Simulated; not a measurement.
**Debugging a many-body input for ReS2 (P-1)**

A first try at the G0W0 gap of ReS2 (P-1), what the program said, and an input that works.

Method: G0W0 on LDA, plane waves, PAW.

## (1) The structure

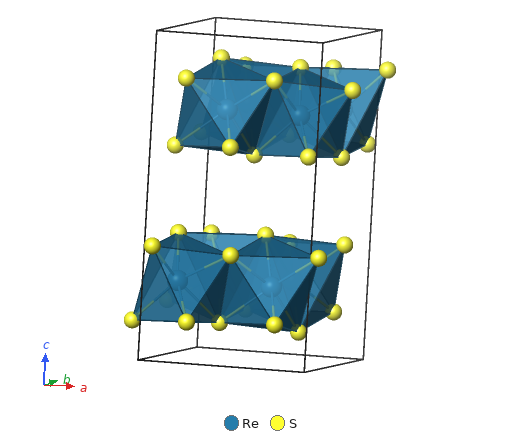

The starting structure, seen slightly off an axis (rhenium blue, sulfur yellow). Some periodic images of atoms are drawn too.

The structure was relaxed with LDA. The runs that relaxed it are not among those shown. Spin-orbit coupling is left out unless a step names it. The default PAW set here is soft_2. Its files were made with PBE.

## (2) First try

Contents of input.yaml:

```yaml
crystal:
  lattice:
    - [6.2989537799, -0.00646894, -0.0061714448]
    - [3.087508251, 5.6095758075, 0.0084334608]
    - [0.112720449, 3.3474939886, 12.0062539056]
  atoms:
    - { symbol: Re, position: [0.1875100997, 0.0651749851, 0.2459762644] }
    - { symbol: Re, position: [0.3124637612, 0.434739391, 0.2540115758] }
    - { symbol: Re, position: [0.761731171, 0.0364124181, 0.2487564653] }
    - { symbol: Re, position: [0.6875362388, 0.565260609, 0.7459884242] }
    - { symbol: Re, position: [0.8124899003, 0.9348250149, 0.7540237356] }
    - { symbol: Re, position: [0.2617566349, 0.5364951982, 0.7487693656] }
    - { symbol: Re, position: [0.7382433651, 0.4635048018, 0.2512306344] }
    - { symbol: Re, position: [0.238268829, 0.9635875819, 0.7512435347] }
    - { symbol: S, position: [0.9062849715, 0.7128833878, 0.1521538372] }
    - { symbol: S, position: [0.6014588571, 0.7791565756, 0.8796751717] }
    - { symbol: S, position: [0.3640402707, 0.7527491867, 0.1385837188] }
    - { symbol: S, position: [0.1446811686, 0.7217048739, 0.8943923913] }
    - { symbol: S, position: [0.3553470861, 0.7783724024, 0.6056207948] }
    - { symbol: S, position: [0.135933882, 0.7471647778, 0.3614074152] }
    - { symbol: S, position: [0.6359597293, 0.2472508133, 0.8614162812] }
    - { symbol: S, position: [0.864066118, 0.2528352222, 0.6385925848] }
    - { symbol: S, position: [0.101423838, 0.2790806017, 0.3796591661] }
    - { symbol: S, position: [0.5936918728, 0.787028944, 0.3478334048] }
    - { symbol: S, position: [0.0937150285, 0.2871166122, 0.8478461628] }
    - { symbol: S, position: [0.4063081272, 0.212971056, 0.6521665952] }
    - { symbol: S, position: [0.8553188314, 0.2782951261, 0.1056076087] }
    - { symbol: S, position: [0.6446529139, 0.2216275976, 0.3943792052] }
    - { symbol: S, position: [0.3985411429, 0.2208434244, 0.1203248283] }
    - { symbol: S, position: [0.898576162, 0.7209193983, 0.6203408339] }
kpoints:
  mp_grid: { grid: [2, 2, 2] }
hamiltonian:
  xc: lda
scf:
  occupations: { method: fixed }
gw:
  n_empty_bands: 689
  ecut_chi: 10
  qp_bands: [v4, c4]
  qp_kpoints: band_edges
  screening: { model: contour_deformation }
```

Run with:

```sh
> dft run input.yaml --threads 3 --pin off --max-ram 92160MiB --backend cuda --events-out ev --progress --plain --runs-dir out --devices 1 --max-vram 13GiB
```

Numbers of over 12 decimals in the logs are rounded to 6 here.

Output:

```text
GPUs: using 1 of 1 available (devices: 1).
Engine: dft, x86_64-unknown-linux-gnu
Pseudopotentials: kind: paw
Pseudopotential: Re, paw, valence charge 15, recommended cutoff 420 eV (normal), Re.paw
Pseudopotential: S, paw, valence charge 6, recommended cutoff 420 eV (normal), S.paw
Functional definition: SPW92
  exchange = slater_x
  correlation = pw_c
device memory: the entry about to start is reckoned to put 5.6 GiB on a device that reports 52.4 GiB free (of which the cap on the GPU budget leaves the run 13.0 GiB)
GPU FFT provider: cuFFT
GPU libraries: cuBLAS 13.8.2, cuFFT 12.4.0, cuSOLVER 12.3.4
Crystal: 24 atoms, lattice volume = 424.237 Å³
Basis set: ecut = 420 eV, 8317 PW (Γ)
Bands: 132, of which v1, the nominal top of the filled ones, is band 108 counted from 1 (107 counted from 0)
Symmetry: 2 space group operations
Space group: P-1 (ITA 2), of the structure as read, at distance tolerance 7.5e-5 Å
k-points: 8
Non-local potential: Re, projectors of the file, l = 0: 3, l = 1: 2, l = 2: 2, l = 3: 1
Non-local potential: S, projectors of the file, l = 0: 2, l = 1: 2, l = 2: 2
PAW form: soft (Blöchl's): semilocal exchange-correlation on the pseudo side does not see the compensation charge
PAW frozen core: Re, regenerated for the run's functional, and the local potential with it (the file was generated under x = pbe(κ = 0.804, μ = 0.219515), c = pbe(β = 0.066725))
PAW frozen core: S, regenerated for the run's functional, and the local potential with it (the file was generated under x = pbe(κ = 0.804, μ = 0.219515), c = pbe(β = 0.066725))
PAW one-centre angular grid: Re, 590 points (default); XC on 64 Gauss nodes
PAW one-centre angular grid: S, 110 points (default); XC on 64 Gauss nodes
Initial density: superposition of atomic densities (neutral atoms: chi_scale 0, normalization atom), corrected by the library's trained network
Initial wavefunctions: pseudopotential atomic-orbital guess
GPU buffer pool allocated for 182250 grid points (all kernels)
GPU transforms: local potential and band sums: pruned to the plane-wave sphere, on 45×45×90
Functional: x = slater, c = lda
SCF iter   1: F=—  HF=-98789.200813 eV  |F-HF|=—  |Δ(HF+E_count)|=         —  Δρ=9.42e-3  dr2=3.41e-1  ethr=1.77e-3  ⟨swp⟩=5.0  Hψ=3458  notcnv=0  defer=164
preconditioner: auto → Resta (q_TF=auto, 2.438 Å⁻¹)  ε∞=8.3  [insulator: Δε(μ)=1.224 eV  Ē_g=8.209 eV  n_scr=108 (ndim 8)  ℏωp=22.2 eV  f_vac=0.026  ε∞_Penn≈8.3]
SCF iter   2: F=—  HF=-98789.162788 eV  |F-HF|=—  |Δ(HF+E_count)|=   3.80e-2  Δρ=4.63e-3  dr2=4.09e-2  ethr=1.58e-4  ⟨swp⟩=2.2  Hψ=1478  notcnv=0  defer=176
SCF iter   3: F=—  HF=-98789.159019 eV  |F-HF|=—  |Δ(HF+E_count)|=   3.77e-3  Δρ=2.44e-3  dr2=1.13e-2  ethr=1.89e-5  ⟨swp⟩=2.0  Hψ=1294  notcnv=0  defer=176
SCF iter   4: F=—  HF=-98789.158675 eV  |F-HF|=—  |Δ(HF+E_count)|=   3.44e-4  Δρ=7.13e-4  dr2=5.11e-3  ethr=5.25e-6  ⟨swp⟩=2.0  Hψ=1408  notcnv=0  defer=176
SCF iter   5: F=—  HF=-98789.158117 eV  |F-HF|=—  |Δ(HF+E_count)|=   5.58e-4  Δρ=1.95e-4  dr2=3.10e-4  ethr=2.37e-6  ⟨swp⟩=2.0  Hψ=1372  notcnv=0  defer=176
SCF iter   6: F=—  HF=-98789.158083 eV  |F-HF|=—  |Δ(HF+E_count)|=   3.34e-5  Δρ=5.04e-5  dr2=2.14e-5  ethr=1.43e-7  ⟨swp⟩=2.0  Hψ=1437  notcnv=0  defer=141
SCF iter   7: F=—  HF=-98789.158083 eV  |F-HF|=—  |Δ(HF+E_count)|=   7.19e-7  Δρ=1.78e-5  dr2=2.17e-6  ethr=9.89e-9  ⟨swp⟩=2.0  Hψ=1510  notcnv=0  defer=139
SCF iter   8: F=—  HF=-98789.158083 eV  |F-HF|=—  |Δ(HF+E_count)|=   2.24e-7  Δρ=5.27e-6  dr2=1.86e-7  ethr=1.00e-9  ⟨swp⟩=2.0  Hψ=1518  notcnv=0  defer=139
SCF iter   9: F=-98789.158083 eV  HF=-98789.158083 eV  |F-HF|=1.65e-8  |Δ(HF+E_count)|=   1.30e-8  Δρ=2.23e-6  dr2=3.66e-8  ethr=4.63e-11  ⟨swp⟩=9.4  Hψ=3651  notcnv=0
SCF 1 converged in 9 iterations: F = -98789.158083 eV  dr2 = 3.66e-8
[...]
device memory: the entry about to start is reckoned to put 6.5 GiB (of the 6.7 GiB reckoned in all, the device holds 0.2 GiB already) on a device that reports 47.2 GiB free (of which the cap on the GPU budget leaves the run 12.8 GiB)
NSCF: frozen V_eff on 8 k-points
[...]
device memory: the entry about to start is reckoned to put 8.4 GiB on a device that reports 47.4 GiB free (of which the cap on the GPU budget leaves the run 13.0 GiB)
NSCF: frozen V_eff on 8 k-points
G₀W₀ screening: q 1/8
[... further progress lines ...]
SCF converged after 9 iterations
Free energy (F): -98789.158083 eV
Harris-Foulkes:  -98789.158083 eV  (|F-HF|=1.65e-8)
Internal energy: -98789.158083 eV  (E = F + TS)
E sigma→0 (E₀):  -98789.158083 eV
Fermi energy:    10.947887 eV
--- Per-component energies (eV) ---
  E_band       = -1779.912494
  E_kinetic    = 6080.473603
  E_local      = -18254.796210  (includes V_loc(G=0)·N_el)
  E_nonlocal   = 906.266929
  E_hartree    = 7309.454720
  E_xc         = -4758.641061
  E_vxc        = -3856.418204  (∫ρ·V_xc dr)
  E_paw        = -76315.656182  (= ΣΔE_a)
  E_vpaw       = -1274.345593  (= ΣTr[D̂ρ^β])
  E_aug_tail   = -0.000570  (compensation charges beyond the density's cutoff)
  E_ewald      = -13761.263082
  E_core_change = 5.003770  (= ΣΔE_core)
  E_smearing   = -0.000000  (= −TS)
  E_closure    = 0.000000  (closes the sum)
  Σ components = -98789.158083   (vs F -98789.158083, Δ=0.00e0)
--- Band table (eV; the first three rows and the last of 8) ---
  k-point 0: bands = [... 104 lower, 10.5599, 10.6095, 10.6813, 10.9479, 12.1543, 12.3674, 12.8370, 12.8865, ... 20 higher]
  k-point 1: bands = [... 104 lower, 10.5284, 10.5285, 10.8816, 10.8817, 12.2600, 12.2601, 12.8617, 12.8618, ... 20 higher]
  k-point 2: bands = [... 104 lower, 10.4352, 10.4352, 10.6495, 10.6496, 12.4299, 12.4300, 12.7688, 12.7689, ... 20 higher]
  k-point 7: bands = [... 104 lower, 10.3471, 10.3472, 10.4637, 10.4637, 12.4505, 12.4505, 12.6022, 12.6023, ... 20 higher]
--- G₀W₀: contour deformation, 7 samples at zero and on the imaginary axis and 1 off it, 8 q-points, 689 empty bands' worth ---
  eigenvalues of the whole cell's RPA ε∞ on this k-mesh (on a slab, of 1 + 4πα/V) = 6.8878, 16.3513, 17.9556; static W/v taken at q = 0 is 0.030282
  gw.qp_kpoints: band_edges: 8 of 8 stored k-points solved, in 1 pass; an edge of the gap read off the rows below is read off those points alone
  `?` marks the rows in doubt; gw_qp.tsv's column doubts and the gw_qp event give each row's grounds
    ik  band        ε_KS         Σx   Σc(E_QP)       V_xc       Z   E_QP_lin       E_QP  E_QP is
     0   105     10.5599   -21.5557     2.1654   -20.1701  0.7996    11.3318    11.3397  root
     0   106     10.6095   -21.5762     2.1816   -20.2165  0.7951    11.4215    11.4313  root
     0   107     10.6813   -19.1349     2.3620   -17.2822  0.8051    11.1871    11.1907  root
     0   108     10.9479   -21.3140     2.0246   -20.0578  0.8018    11.7092    11.7163  root
     0   109     12.1543   -15.6538    -2.8308   -19.6583  0.8031    13.3757    13.3279  root
     0   110     12.3674   -15.8396    -2.8570   -19.8742  0.7998    13.5960    13.5450  root
     0   111     12.8370   -15.9830    -3.1612   -20.4353  0.7990    14.1739    14.1282  root
     0   112     12.8865   -15.7284    -3.1929   -20.2050  0.7987    14.2163    14.1702  root
     1   105     10.5284   -20.9055     2.2856   -19.3339  0.7985    11.2351    11.2425  root
     1   106     10.5284   -20.9055     2.2856   -19.3339  0.7985    11.2351    11.2425  root
     1   107     10.8816   -20.6227     2.1071   -19.2144  0.8028    11.5743    11.5804  root
     1   108     10.8817   -20.6224     2.1069   -19.2143  0.8029    11.5745    11.5805  root
     1   109     12.2601   -15.7459    -2.8395   -19.7601  0.8017    13.4855    13.4348  root
     1   110     12.2601   -15.7459    -2.8395   -19.7601  0.8017    13.4855    13.4348  root
[...]
3   110     12.5929   -14.6916    -3.1701   -19.0962  0.8034    13.8676    13.8274  root ?
[...]
4   111     12.7206   -14.8146    -3.1771   -19.1925  0.8034    13.9774    13.9215  root ?
     4   112     12.7206   -14.8146    -3.1771   -19.1925  0.8034    13.9774    13.9215  root ?
[...]
6   109     12.4349   -16.3089    -2.9873   -20.5265  0.8008    13.7115    13.6651  root ?
[...]
7   106     10.3472   -20.1736     2.4787   -18.2980  0.7972    10.9446    10.9503  root
     7   107     10.4637   -20.8778     2.3770   -19.1505  0.7980    11.1073    11.1134  root
     7   108     10.4637   -20.8778     2.3770   -19.1505  0.7980    11.1073    11.1134  root
     7   109     12.4505   -16.2294    -2.9856   -20.4408  0.8012    13.7215    13.6763  root ?
     7   110     12.4505   -16.2294    -2.9856   -20.4408  0.8012    13.7215    13.6763  root ?
     7   111     12.6023   -15.6685    -3.2255   -20.2069  0.8022    13.9579    13.9152  root
     7   112     12.6023   -15.6685    -3.2255   -20.2069  0.8022    13.9579    13.9152  root
```

It took 48 s on 1 × NVIDIA H100 80GB HBM3 (shared by 6 runs) with 3 threads of AMD EPYC 7R13 (Zen 3), shared host; peak memory 2.4 GiB; 81 s of CPU time.

**What went wrong?**

The run ended normally, though the input holds a fault or crude settings.

The fault: screening cutoff of 10 eV. Nearly all local fields and short-range correlation are left out.

It printed a gap of 1.61 eV, which is an artefact of the settings.

## (3) A better input

G0W0 replaces the xc potential by the self-energy, built once from these orbitals. Only a window of levels is corrected, while the sums run over the empty bands that the input names.

Changes to input.yaml since step 2:

```diff
@@ -31,3 +31,3 @@
 kpoints:
-  mp_grid: { grid: [2, 2, 2] }
+  mp_grid: { grid: [4, 4, 2] }
 hamiltonian:
@@ -37,4 +37,4 @@
 gw:
-  n_empty_bands: 689
-  ecut_chi: 10
+  n_empty_bands: 588
+  ecut_chi: 72
   qp_bands: [v4, c4]
```

Output:

```text
GPUs: using 1 of 1 available (devices: 1).
[...]
GPU FFT provider: cuFFT
GPU libraries: cuBLAS 13.8.2, cuFFT 12.4.0, cuSOLVER 12.3.4
Crystal: 24 atoms, lattice volume = 424.237 Å³
Basis set: ecut = 420 eV, 8317 PW (Γ)
Bands: 132, of which v1, the nominal top of the filled ones, is band 108 counted from 1 (107 counted from 0)
Symmetry: 2 space group operations
[...]
k-points: 20 of 32
[...]
GPU buffer pool allocated for 182250 grid points (all kernels)
[...]
SCF iter   1: F=—  HF=-98789.445633 eV  |F-HF|=—  |Δ(HF+E_count)|=         —  Δρ=9.51e-3  dr2=3.78e-1  ethr=1.77e-3  ⟨swp⟩=5.0  Hψ=8668  notcnv=0  defer=413
[...]
SCF iter   9: F=-98789.398263 eV  HF=-98789.398263 eV  |F-HF|=3.15e-8  |Δ(HF+E_count)|=   1.13e-8  Δρ=2.50e-6  dr2=5.11e-8  ethr=4.63e-11  ⟨swp⟩=9.2  Hψ=9607  notcnv=0
SCF 1 converged in 9 iterations: F = -98789.398263 eV  dr2 = 5.11e-8
[...]
0   105     10.5629   -21.4074     1.6138   -20.1628  0.7557    10.9303    10.9320  root
     0   106     10.6161   -21.3500     1.5350   -20.2138  0.7563    11.0129    11.0150  root
     0   107     10.6847   -19.0787     1.9462   -17.2762  0.7570    10.8281    10.8284  root
     0   108     10.9515   -21.1478     1.4478   -20.0634  0.7578    11.3135    11.3150  root
     0   109     12.1611   -15.8734    -2.9864   -19.6597  0.7604    12.9711    12.9609  root
     0   110     12.3745   -16.0782    -3.0041   -19.8729  0.7573    13.1763    13.1651  root
     0   111     12.8422   -16.1821    -3.3916   -20.4443  0.7553    13.7290    13.7128  root
     0   112     12.8910   -15.8932    -3.4592   -20.2120  0.7550    13.7670    13.7507  root
[...]
19   109     12.4555   -16.3228    -3.2576   -20.4301  0.7583    13.3188    13.3052  root
    19   110     12.4555   -16.3228    -3.2576   -20.4301  0.7583    13.3188    13.3052  root
    19   111     12.6092   -15.7550    -3.5495   -20.1770  0.7610    13.4971    13.4817  root
    19   112     12.6092   -15.7550    -3.5495   -20.1770  0.7610    13.4971    13.4817  root
[key lines of the parts left out:]
SCF converged after 9 iterations
Free energy (F): -98789.398263 eV
Fermi energy:    10.955500 eV
```

Elapsed: 4.7 min, on 1 × NVIDIA H100 80GB HBM3 (shared by 6 runs) with 3 threads; peak memory 4.4 GiB; 8.3 min of CPU time.

This step gave:

* bands summed: 696
* RPA ε∞ on this mesh (eigenvalues): 6.384, 14.52, 15.47
* plane waves in the screening matrix: 609
* q-points in the mesh: 32
* G0W0 gap on the mesh: 1.646 eV
* k of the valence top: 0, 0, 0
* k of the conduction bottom: 0, 0, 0
* starting gap on the mesh: 1.206 eV
* Z at the valence top: 0.7578
* Z at the conduction bottom: 0.7604
* least direct G0W0 gap on the computed points: 1.646 eV

The gap on the mesh goes from 1.21 eV to 1.65 eV, a correction of +0.44 eV. Between the two edge states, bare exchange in place of the xc potential would open the gap by 4.87 eV, and correlation takes back 4.43 eV.

## (4) Results

```
first try  : converged after 48 s
better run : G0W0 gap on the mesh 1.65 eV (4×4×2 mesh, 588 empty bands, screening to 72 eV)
```

What this shows: The second run differs in: mesh, empty bands and screening cutoff (eV). Bands and cutoff are finite, so the gap is not at the basis limit. The miss can reach some tenths of an eV and take either sign; the mesh is an error of its own. The runs have no spin polarisation. For a closed low-spin shell that is the natural state; where a d or f shell is open it is a constraint, and the gap is then not the crystal's own. With d states at the gap, one-shot GW leans hard on its start. The many-body steps are scalar-relativistic: spin-orbit coupling is not in them.

[Paths, hosts, dates, memory and timing lines, banners, echoed tables and standing remarks are left out of the program output.]

[Logs are printed without paths, hosts, clocks, repeated set-up lines and the standing remarks that a program may print on its own settings, such as how far it seeks lower states.]

[Runs of the session that timed out or met a known fault of the program may be left out.]

[Cells called generated may have been cut or substituted from an entry of the Crystallography Open Database or the Materials Project.]

[Hosts, paths, dates, database ids (printed as entryN), source tags and the programs' standing remarks are cut or masked in the printed files.]
